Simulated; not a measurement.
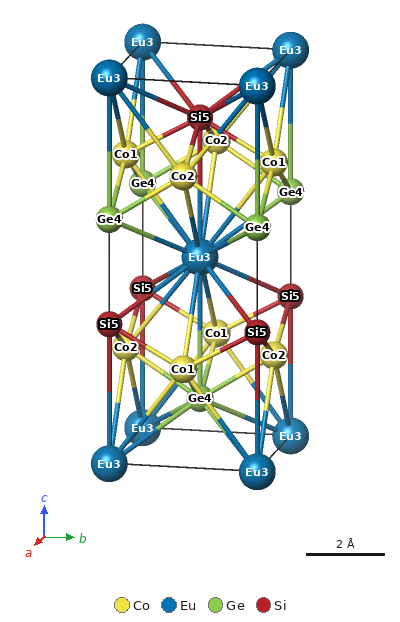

Fig. 1: The structure as given in the input (ball-and-stick view of the cell 2 times as large as that of the calculation, set on its symmetry axes, seen slightly off an axis; atoms are numbered from 1 in the order of the input). An atom can appear more than once, as a periodic image.

**Single-point calculation of EuCo₂GeSi**

System: EuCo₂GeSi (5 atoms in the cell).
Method: DFT, r2SCAN, plane waves, PAW, spin-polarised.

The structure derives from a Materials Project entry. Figures and captions count atoms from 1; the log counts them from 0 in places.

### Input file
```yaml
crystal:
  lattice:
    - [-1.9627445831, 1.9627445831, 5.1445356589]
    - [1.9627445831, -1.9627445831, 5.1445356589]
    - [1.9627445831, 1.9627445831, -5.1445356589]
  atoms:
    - { symbol: Co, position: [0.7542804362, 0.2542804362, 0.5] }
    - { symbol: Co, position: [0.2542804362, 0.7542804362, 0.5] }
    - { symbol: Eu, position: [0.9987995473, 0.9987995473, 0.0], spin: 7.35 }
    - { symbol: Ge, position: [0.632274568, 0.632274568, 0.0] }
    - { symbol: Si, position: [0.3603650124, 0.3603650124, 0.0] }
basis:
  ecutwfc: 500
kpoints:
  mp_grid: { grid: [12, 12, 12] }
hamiltonian:
  xc: r2scan
scf:
  occupations: { method: gaussian, width: 0.05 }
  lower_state_search: "off"
  convergence: { dr2_threshold: 1.0e-05 }
output:
  forces: true
  eigenvalues: true
  stress: true
magnetization:
  spin_polarized: true
```

Launched with:
```bash
dft run input.yaml --threads 8 --pin off --max-ram 14336MiB --backend cpu --events-out ev --progress --plain --runs-dir out
```

### What the program printed
```
Warning: scf.convergence.dr2_threshold = 1e-5 eV is looser than this run's default, which is 1e-7 eV or tighter. The error in the forces grows as the threshold's square root, so leave the key out unless less accurate forces are enough
Warning: output.stress: scf.convergence.dr2_threshold = 1e-5 eV is looser than the 5e-10 eV advised for a printed stress (1e-10 eV for each atom of the cell: 5). What an SCF threshold leaves in a stress goes as its square root, and in the free energy as the threshold itself, and one threshold admits the most on a small cell: of the crystals measured, under no hybrid functional and no lock of the moments, on runs that ended without the residual-converged pass, on stresses that held no estimate of that error, the worst erred by over 100 MPa in a component at 1e-7 eV an atom and by under 5 at 1e-10. Set scf.convergence.dr2_threshold to 5e-10 eV or tighter. The threshold is an SCF's pass mark: one that does not reach it within its budget of iterations ends unconverged, or closes short of it on a stop that the run arms, and scf.convergence.dr2_threshold's page says what that costs each kind of run
basis.fft_grid_basis auto: the FFT boxes are laid along the combinations [[1, 0, 1], [0, 1, 1], [0, 0, 1]] of the cell's own vectors, 3.925, 3.925 and 5.846 Å long. The dense box has 30×30×45 points. Along the cell's own vectors, as sized, it would have 45×45×45, 2.25 times as many. Of the 8 symmetry operations that the crystal satisfies within crystal.symmetry.tolerance (time reversal apart; of a slab, those that keep its plane) the dense box along the cell's own vectors carries 8, and the one as laid loses 6 of those. basis.fft_grid_basis: typed keeps the cell's own vectors: state it where this run's energies or levels are differenced outside the engine with another run's, or held beside a run that keeps those vectors.
Engine: dft, x86_64-unknown-linux-gnu
Pseudopotentials: kind: paw
Pseudopotential: Co, paw, valence charge 17, recommended cutoff 500 eV (meta_gga), Co.paw
Pseudopotential: Eu, paw, valence charge 17, recommended cutoff 500 eV (meta_gga), Eu.paw
Pseudopotential: Ge, paw, valence charge 14, recommended cutoff 500 eV (meta_gga), Ge.paw
Pseudopotential: Si, paw, valence charge 4, recommended cutoff 500 eV (meta_gga), Si.paw
Functional definition: r2SCAN
  parameter k0 = 0.174
  parameter k1 = 0.065
  parameter a1 = 4.9479
  exchange = r2scan_x(k0 = k0, k1 = k1, a1 = a1)
  correlation = r2scan_c
Crystal: 5 atoms, lattice volume = 79.275 Å³
Basis set: ecut = 500 eV, 2019 PW (Γ), FFT grids on a1+a3, a2+a3, a3, exchange–correlation on 120×120×180 points (64 copies of the dense FFT grid, shifted against one another)
Bands: 46, of which v1, the nominal top of the filled ones, is band 35 counted from 1 (34 counted from 0)
Symmetry: 8 space group operations
Space group: I4mm (ITA 107), of the structure as read, at distance tolerance 4.3e-5 Å
Magnetic group: BNS 107.227 (UNI 887), of the structure as read, at distance tolerance 4.3e-5 Å
k-points: 163 of 1728 (time reversal used)
Non-local potential: Co, projectors of the file, l = 0: 3, l = 1: 2, l = 2: 3, l = 3: 1
Non-local potential: Eu, projectors of the file, l = 0: 3, l = 1: 2, l = 2: 2, l = 3: 3
Non-local potential: Ge, projectors of the file, l = 0: 2, l = 1: 2, l = 2: 3, l = 3: 1
Non-local potential: Si, projectors of the file, l = 0: 2, l = 1: 2, l = 2: 2
PAW form: soft (Blöchl's): semilocal exchange-correlation on the pseudo side does not see the compensation charge
PAW frozen core: Co, regenerated for the run's functional (the file was generated under x = pbe(κ = 0.804, μ = 0.2195149727645171), c = pbe(β = 0.06672455060314922))
PAW frozen core: Eu, regenerated for the run's functional (the file was generated under x = pbe(κ = 0.804, μ = 0.2195149727645171), c = pbe(β = 0.06672455060314922))
PAW frozen core: Ge, regenerated for the run's functional (the file was generated under x = pbe(κ = 0.804, μ = 0.2195149727645171), c = pbe(β = 0.06672455060314922))
PAW frozen core: Si, regenerated for the run's functional (the file was generated under x = pbe(κ = 0.804, μ = 0.2195149727645171), c = pbe(β = 0.06672455060314922))
PAW one-centre angular grid: Co, 590 points (default); XC on 160 Gauss nodes
PAW one-centre angular grid: Eu, 2702 points (default); XC on 160 Gauss nodes
PAW one-centre angular grid: Ge, 590 points (default); XC on 160 Gauss nodes
PAW one-centre angular grid: Si, 302 points (default); XC on 160 Gauss nodes
Initial density: superposition of atomic densities (chi_scale 0.1, normalization cell)
Starting moments: Σ|m| = 7.35 μB on 1 of 5 sites
Initial wavefunctions: pseudopotential atomic-orbital guess
Functional: x = r2scan, c = r2scan; τ floored in thin density (d = 2e-4 eV/Å³)
SCF iter   1: F=-23921.430878 eV  HF=-23985.389499 eV  |F-HF|=6.40e1  |Δ(HF+E_count)|=         —  Δρ=1.94e-1 (↑1.24e-1 ↓1.94e-1)  dr2=6.94e1  dr2_τ=5.17e-1  dr2_m=6.99e0  M=5.478 μB ∫|m|=5.517 μB  β_m=0.30  ethr=3.10e-3  ⟨swp⟩=6.4  Hψ=58190  notcnv=0
preconditioner: auto → Kerker (q_TF=auto, 2.666 Å⁻¹)  [metal: Δε(μ)=0.000 eV  Ē_g=12.639 eV  σ=0.050 eV  W_gap=0.00  n_scr=32 (ndim 8)  ℏωp=29.8 eV  f_vac=0.000  D(μ)=26.88/eV (n_scr^D=616)]
spin=Collinear: Kerker preconditioning applied to the charge; magnetization (m = ρ↑ − ρ↓) channel mixes plain (no charge-response kernel on spin).
SCF iter   2: F=-23115.593965 eV  HF=-23995.691789 eV  |F-HF|=8.80e2  |Δ(HF+E_count)|=    1.03e1  Δρ=6.52e-1 (↑3.82e-1 ↓6.52e-1)  dr2=8.33e2  dr2_τ=6.66e-1  dr2_m=2.35e1  M=0.942 μB ∫|m|=1.067 μB  β_m=0.30  ethr=3.10e-3  ⟨swp⟩=4.2  Hψ=42349  notcnv=0  defer=1048  κ⁻¹=1.0e0(r=1)
SCF iter   3: F=-23880.792693 eV  HF=-23986.023746 eV  |F-HF|=1.05e2  |Δ(HF+E_count)|=    9.67e0  Δρ=2.29e-1 (↑1.12e-1 ↓2.29e-1)  dr2=1.05e2  dr2_τ=2.11e0  dr2_m=4.54e0  M=4.248 μB ∫|m|=4.328 μB  β_m=1.00  ethr=3.10e-3  ⟨swp⟩=4.0  Hψ=38031  notcnv=0  defer=1228  κ⁻¹=1.1e-3(r=2)
SCF iter   4: F=-23963.856405 eV  HF=-23984.641009 eV  |F-HF|=2.08e1  |Δ(HF+E_count)|=    1.38e0  Δρ=1.53e-1 (↑6.32e-2 ↓1.53e-1)  dr2=2.39e1  dr2_τ=1.52e-1  dr2_m=6.29e0  M=5.720 μB ∫|m|=5.809 μB  β_m=1.00  ethr=3.10e-3  ⟨swp⟩=3.3  Hψ=32425  notcnv=0  defer=858  κ⁻¹=9.9e-6(r=3)
SCF iter   5: F=-23982.866042 eV  HF=-23980.969656 eV  |F-HF|=1.90e0  |Δ(HF+E_count)|=    3.67e0  Δρ=1.23e-1 (↑1.23e-1 ↓6.71e-2)  dr2=6.35e0  dr2_τ=4.78e-2  dr2_m=5.32e0  M=7.144 μB ∫|m|=7.312 μB  β_m=1.00  ethr=3.10e-3  ⟨swp⟩=2.9  Hψ=31367  notcnv=0  defer=974  κ⁻¹=5.7e-6(r=4)
SCF iter   6: F=-23984.376022 eV  HF=-23981.515288 eV  |F-HF|=2.86e0  |Δ(HF+E_count)|=   5.46e-1  Δρ=6.51e-2 (↑6.51e-2 ↓1.86e-2)  dr2=4.03e0  dr2_τ=3.19e-2  dr2_m=6.99e-1  M=7.218 μB ∫|m|=7.404 μB  β_m=1.00  ethr=3.10e-3  ⟨swp⟩=2.2  Hψ=23904  notcnv=0  defer=1041  κ⁻¹=5.5e-6(r=5)
SCF iter   7: F=-23984.954036 eV  HF=-23985.276971 eV  |F-HF|=3.23e-1  |Δ(HF+E_count)|=    3.76e0  Δρ=5.24e-2 (↑5.24e-2 ↓1.56e-2)  dr2=3.32e0  dr2_τ=1.46e-2  dr2_m=3.78e-1  M=7.208 μB ∫|m|=7.395 μB  β_m=1.20  ethr=3.10e-3  ⟨swp⟩=2.3  Hψ=28483  notcnv=0  defer=968
Mixer restart at iter 7: flushing history
spin-set hold released at iteration 7 (site moments contracting): the magnetisation degrees of freedom join the quasi-Newton model from the next iteration; the mixer history was flushed
SCF iter   8: F=-23986.936580 eV  HF=-23984.983882 eV  |F-HF|=1.95e0  |Δ(HF+E_count)|=   2.93e-1  Δρ=3.81e-2 (↑3.81e-2 ↓2.81e-2)  dr2=4.89e-1  dr2_τ=3.13e-2  dr2_m=6.39e-1  M=6.871 μB ∫|m|=7.028 μB  β_m=1.20  ethr=3.10e-3  ⟨swp⟩=3.4  Hψ=36161  notcnv=0  defer=885  κ⁻¹=1.0e0(r=1)
SCF iter   9: F=-23987.074712 eV  HF=-23986.864398 eV  |F-HF|=2.10e-1  |Δ(HF+E_count)|=    1.88e0  Δρ=2.24e-2 (↑2.24e-2 ↓8.47e-3)  dr2=8.80e-1  dr2_τ=3.12e-3  dr2_m=4.64e-2  M=7.102 μB ∫|m|=7.288 μB  β_m=1.20  ethr=7.08e-4  ⟨swp⟩=2.8  Hψ=30620  notcnv=0  defer=854  κ⁻¹=4.2e-3(r=2)
SCF iter  10: F=-23987.257811 eV  HF=-23987.833859 eV  |F-HF|=5.76e-1  |Δ(HF+E_count)|=   9.69e-1  Δρ=2.58e-2 (↑2.58e-2 ↓5.57e-3)  dr2=5.17e-1  dr2_τ=1.52e-3  dr2_m=1.10e-1  M=6.795 μB ∫|m|=6.959 μB  β_m=1.20  ethr=7.08e-4  ⟨swp⟩=3.7  Hψ=32827  notcnv=0  defer=948  κ⁻¹=1.2e-3(r=3)
SCF iter  11: F=-23987.375445 eV  HF=-23987.742320 eV  |F-HF|=3.67e-1  |Δ(HF+E_count)|=   9.15e-2  Δρ=2.18e-2 (↑2.18e-2 ↓3.65e-3)  dr2=4.98e-1  dr2_τ=3.98e-4  dr2_m=8.51e-2  M=7.081 μB ∫|m|=7.257 μB  β_m=1.20  ethr=7.08e-4  ⟨swp⟩=3.5  Hψ=28859  notcnv=0  defer=940  κ⁻¹=7.5e-4(r=4)
SCF iter  12: F=-23987.704976 eV  HF=-23987.811956 eV  |F-HF|=1.07e-1  |Δ(HF+E_count)|=   6.96e-2  Δρ=1.03e-2 (↑1.03e-2 ↓2.18e-3)  dr2=1.24e-1  dr2_τ=5.58e-5  dr2_m=2.03e-2  M=7.025 μB ∫|m|=7.192 μB  β_m=1.20  ethr=7.08e-4  ⟨swp⟩=2.6  Hψ=23781  notcnv=0  defer=904  κ⁻¹=3.4e-5(r=5)
SCF iter  13: F=-23987.783054 eV  HF=-23987.812850 eV  |F-HF|=2.98e-2  |Δ(HF+E_count)|=   8.94e-4  Δρ=7.01e-3 (↑7.01e-3 ↓2.43e-3)  dr2=4.95e-2  dr2_τ=6.42e-5  dr2_m=6.83e-3  M=6.910 μB ∫|m|=7.068 μB  β_m=1.20  ethr=1.80e-4  ⟨swp⟩=3.0  Hψ=27314  notcnv=0  defer=921  κ⁻¹=2.6e-5(r=6)
SCF iter  14: F=-23987.812233 eV  HF=-23987.820421 eV  |F-HF|=8.19e-3  |Δ(HF+E_count)|=   7.57e-3  Δρ=3.52e-3 (↑3.52e-3 ↓9.06e-4)  dr2=1.30e-2  dr2_τ=9.73e-6  dr2_m=1.93e-3  M=6.924 μB ∫|m|=7.085 μB  β_m=1.20  ethr=7.17e-5  ⟨swp⟩=2.4  Hψ=22775  notcnv=0  defer=925  κ⁻¹=1.2e-5(r=7)
SCF iter  15: F=-23987.808384 eV  HF=-23987.821685 eV  |F-HF|=1.33e-2  |Δ(HF+E_count)|=   1.26e-3  Δρ=3.96e-3 (↑3.96e-3 ↓7.70e-4)  dr2=1.55e-2  dr2_τ=8.35e-6  dr2_m=2.70e-3  M=6.918 μB ∫|m|=7.080 μB  β_m=1.20  ethr=1.89e-5  ⟨swp⟩=1.0  Hψ=15433  notcnv=0  defer=923  κ⁻¹=1.3e-6(r=8)
SCF iter  16: F=-23987.817405 eV  HF=-23987.818319 eV  |F-HF|=9.14e-4  |Δ(HF+E_count)|=   3.37e-3  Δρ=2.00e-3 (↑2.00e-3 ↓6.37e-4)  dr2=4.24e-3  dr2_τ=3.00e-6  dr2_m=6.32e-4  M=6.955 μB ∫|m|=7.122 μB  β_m=1.20  ethr=1.89e-5  ⟨swp⟩=2.5  Hψ=19659  notcnv=0  defer=923  κ⁻¹=8.9e-7(r=8)
SCF iter  17: F=-23987.820840 eV  HF=-23987.820904 eV  |F-HF|=6.41e-5  |Δ(HF+E_count)|=   2.59e-3  Δρ=2.94e-4 (↑2.94e-4 ↓1.37e-4)  dr2=1.03e-4  dr2_τ=3.62e-7  dr2_m=8.81e-6  M=6.945 μB ∫|m|=7.112 μB  β_m=1.20  ethr=6.14e-6  ⟨swp⟩=2.2  Hψ=23349  notcnv=0  defer=925  κ⁻¹=6.9e-7(r=8)
SCF iter  18: F=-23987.819842 eV  HF=-23987.820842 eV  |F-HF|=1.00e-3  |Δ(HF+E_count)|=   6.27e-5  Δρ=1.21e-3 (↑1.21e-3 ↓2.29e-4)  dr2=1.31e-3  dr2_τ=1.19e-6  dr2_m=2.57e-4  M=6.952 μB ∫|m|=7.119 μB  β_m=1.20  ethr=1.50e-7  ⟨swp⟩=2.0  Hψ=21375  notcnv=0  defer=925  κ⁻¹=7.3e-7(r=8)
SCF iter  19: F=-23987.820036 eV  HF=-23987.820847 eV  |F-HF|=8.11e-4  |Δ(HF+E_count)|=   5.45e-6  Δρ=1.06e-3 (↑1.06e-3 ↓1.79e-4)  dr2=9.89e-4  dr2_τ=9.84e-7  dr2_m=2.04e-4  M=6.951 μB ∫|m|=7.118 μB  β_m=1.20  ethr=1.50e-7  ⟨swp⟩=2.0  Hψ=15947  notcnv=0  defer=925  κ⁻¹=5.7e-7(r=8)
SCF iter  20: F=-23987.820878 eV  HF=-23987.820891 eV  |F-HF|=1.32e-5  |Δ(HF+E_count)|=   4.41e-5  Δρ=1.48e-4 (↑1.48e-4 ↓2.25e-5)  dr2=1.89e-5  dr2_τ=2.68e-8  dr2_m=3.71e-6  M=6.946 μB ∫|m|=7.113 μB  β_m=1.20  ethr=1.50e-7  ⟨swp⟩=2.0  Hψ=21913  notcnv=0  defer=925  κ⁻¹=4.7e-7(r=8)
SCF iter  21: F=-23987.820821 eV  HF=-23987.820868 eV  |F-HF|=4.67e-5  |Δ(HF+E_count)|=   2.35e-5  Δρ=2.95e-4 (↑2.95e-4 ↓6.54e-5)  dr2=8.80e-5  dr2_τ=6.04e-8  dr2_m=1.41e-5  M=6.947 μB ∫|m|=7.114 μB  β_m=1.20  ethr=1.45e-8  ⟨swp⟩=12.3  Hψ=71200  notcnv=0  κ⁻¹=1.5e-6(r=8)
SCF iter  22: F=-23987.820891 eV  HF=-23987.820891 eV  |F-HF|=3.71e-8  |Δ(HF+E_count)|=   2.33e-5  Δρ=1.89e-5 (↑1.89e-5 ↓8.94e-6)  dr2=3.85e-7  dr2_τ=5.76e-9  dr2_m=7.79e-8  M=6.946 μB ∫|m|=7.113 μB  ethr=1.45e-8  ⟨swp⟩=5.0  Hψ=60024  notcnv=0
SCF 1 converged in 22 iterations: F = -23987.820891 eV  dr2 = 3.85e-7
  greatest PAW one-centre occupation: 1.002 electrons in one spin orbital (limit 2), on the Co atom at site 1 (counted from 0), in its partial waves of l = 1
```

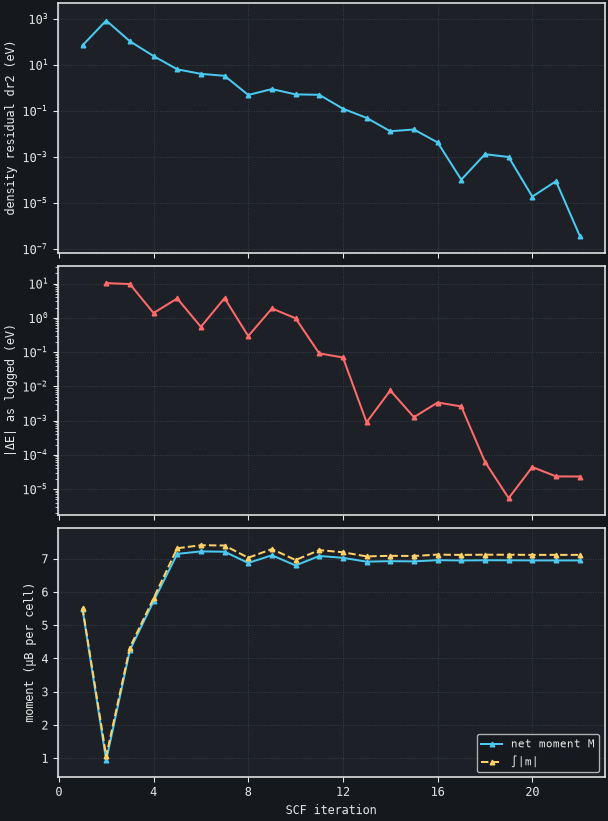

Fig. 2: Convergence of the self-consistent field: density residual dr2, size of the energy change and magnetic moment against the SCF iteration. The residual falls unevenly and jumps up by a factor of two or more 3 times on the way down. The net moment goes from 5.5 to 6.9 μB per cell, with excursions between 0.9 and 7.2 on the way.

```
this state was not tested for a lower state beside it, because the mixer in use, unlike msr1, does not test its closes by its own steps (another_mixer; see scf.mixing.algorithm and scf.lower_state_search)
SCF converged after 22 iterations
Magnetization: 6.9460 μB (37.9730 up, 31.0270 down)
Absolute magnetization: 7.1333 μB (∫|ρ↑−ρ↓|, with the PAW one-centre terms)
Spin contamination: 0.0960 ħ² per cell (⟨S²⟩ above its minimum at these occupations)
Per-site moments (μB) at R_I (Å): [(0.001642969336541708, 0.9264059636484794), (0.0016429693365413263, 0.9264059636484794), (6.684774087174629, 1.2774705362004883), (-0.009187636151282758, 0.9610641298920283), (-0.010086796274216093, 0.9264059636484794)]
Free energy (F): -23987.820891 eV
Harris-Foulkes:  -23987.820891 eV  (|F-HF|=3.71e-8)
Internal energy: -23987.817064 eV  (E = F + TS)
E sigma→0 (E₀):  -23987.818978 eV
Entropy (-TS):   -0.003827 eV (-0.765 meV/atom)
Fermi energy:    14.387675 eV
--- Per-component energies (eV) ---
  E_band       = -664.240892
  E_kinetic    = 1429.157730
  E_local      = -11486.888290  (includes V_loc(G=0)·N_el)
  E_nonlocal   = 1820.547060
  E_hartree    = 4949.485191
  E_xc         = -614.017922
  E_vxc        = -813.693568  (∫ρ·V_xc dr)
  E_paw        = -12005.242622  (= ΣΔE_a)
  E_vpaw       = -1561.374034  (= ΣTr[D̂ρ^β])
  E_aug_tail   = 0.000085  (compensation charges beyond the density's cutoff)
  E_vtau       = 49.051639  (kinetic-family band-sum trace: ∫τ·v_τ [+ j·A + Jᵃ·Aᵃ] dr)
  E_ewald      = -8079.386430
  E_core_change = -1.471868  (= ΣΔE_core)
  E_smearing   = -0.003827  (= −TS)
  E_closure    = 0.000000  (closes the sum)
  Σ components = -23987.820891   (vs F -23987.820891, Δ=0.00e0)
--- Forces (eV/Å), atoms counted from 1 ---
  atom   1  Co    -0.00000000    -0.00000000     0.00108612
  atom   2  Co     0.00000000     0.00000000     0.00108612
  atom   3  Eu     0.00000000     0.00000000    -0.00152771
  atom   4  Ge     0.00000000     0.00000000    -0.00020601
  atom   5  Si    -0.00000000     0.00000000    -0.00049138
  max |Σ_I F_I| component: 5.29e-5 eV/Å
--- Stress (GPa, compression-positive) ---
       -0.014517       0.000000      -0.000000
        0.000000      -0.014517       0.000000
       -0.000000       0.000000      -0.000758
  P = ⅓ Tr σ = -0.0099 GPa (-0.099 kbar)
--- Band table (eV; the first three rows and the last of 326) ---
  k-point 0 ↑: bands = ["-83.9165", "-83.9077", "-45.8837", "-45.8837", "-45.8249", "-45.8249", "-45.5916", "-45.5802", "-28.0216", "-10.3647", "-10.3647", "-10.3567", "-10.3404", "-10.3148", "-6.1432", "-6.1235", "-6.1235", "2.8374", "6.7592", "8.7432", "11.1507", "11.1507", "11.5014", "11.5834", "12.2351", "12.2351", "12.9894", "13.3827", "13.4219", "13.6657", "13.6657", "13.8859", "13.9080", "13.9080", "14.0236", "14.0731", "14.0731", "14.2238", "14.2949", "14.2958", "17.5048", "17.5048", "18.6412", "19.2908", "19.7447", "20.1431"]
  k-point 1 ↑: bands = ["-83.9162", "-83.9080", "-45.8843", "-45.8800", "-45.8287", "-45.8244", "-45.5912", "-45.5806", "-28.0201", "-10.3652", "-10.3647", "-10.3561", "-10.3396", "-10.3155", "-6.1467", "-6.1389", "-6.1378", "2.9856", "6.7301", "8.8808", "10.9547", "11.1763", "11.5072", "11.6588", "11.8543", "12.3264", "13.0134", "13.3106", "13.3752", "13.5067", "13.6146", "13.9049", "13.9118", "13.9190", "14.0305", "14.0444", "14.1019", "14.2354", "14.2840", "14.4732", "16.5204", "17.7595", "19.1591", "19.3174", "19.7794", "19.9672"]
  k-point 2 ↑: bands = ["-83.9153", "-83.9088", "-45.8861", "-45.8700", "-45.8390", "-45.8229", "-45.5901", "-45.5816", "-28.0158", "-10.3664", "-10.3649", "-10.3546", "-10.3374", "-10.3172", "-6.2036", "-6.1811", "-6.1238", "3.3955", "6.6726", "9.1999", "10.5548", "11.0077", "11.2948", "11.5744", "11.7892", "12.4615", "13.0142", "13.1384", "13.2236", "13.3138", "13.4729", "13.9071", "13.9255", "13.9413", "14.0269", "14.0451", "14.1905", "14.2299", "14.2564", "14.6512", "15.5129", "18.4201", "18.8632", "19.4848", "19.9377", "20.5298"]
  k-point 162 ↓: bands = ["-83.9088", "-83.9000", "-45.8424", "-45.8424", "-45.7815", "-45.7815", "-45.6583", "-45.6469", "-24.4566", "-10.3648", "-10.3648", "-10.3589", "-10.3388", "-10.3162", "-3.7064", "-3.5398", "-3.5398", "4.0706", "4.8609", "9.8193", "11.1307", "11.1307", "11.6559", "11.7405", "12.1797", "12.1797", "12.5630", "13.3857", "14.1723", "14.1723", "14.3880", "15.0389", "16.0627", "17.1688", "18.2063", "18.2063", "19.0107", "19.0152", "19.5220", "19.5220", "19.6512", "20.1934", "20.4922", "20.4922", "20.6592", "21.3921"]
```

### Key numbers

| quantity | value |
| --- | --- |
| outcome | converged |
| space group (tolerance 0.01 Å) | I4mm (107) |
| electrons treated | 69 |
| free energy | −23987.8209 eV |
| Fermi energy | 14.388 eV |
| gap on the k-point mesh | none (metallic) |
| net moment of the cell | 6.95 μB |
| integrated absolute moment | 7.13 μB |
| pressure | −0.01 GPa |
| largest force (length of the vector) | 0.002 eV/Å |
| hardware | 8 threads of Intel Xeon (Granite Rapids), 32 GiB of memory available, shared host |
| wall time | 34 s (CPU time 4.3 min) |
| peak memory | 1.5 GiB |

### Notes

Settings chosen away from the usual ones: scf.convergence.dr2_threshold set to 1e-05. These settings are looser than, or depart from, a standard set-up, so the numbers are not reference values for this system. The program warns: the SCF threshold is loose for the printed forces; the state was not tested for a lower one; the SCF threshold is looser than advised for the printed stress.
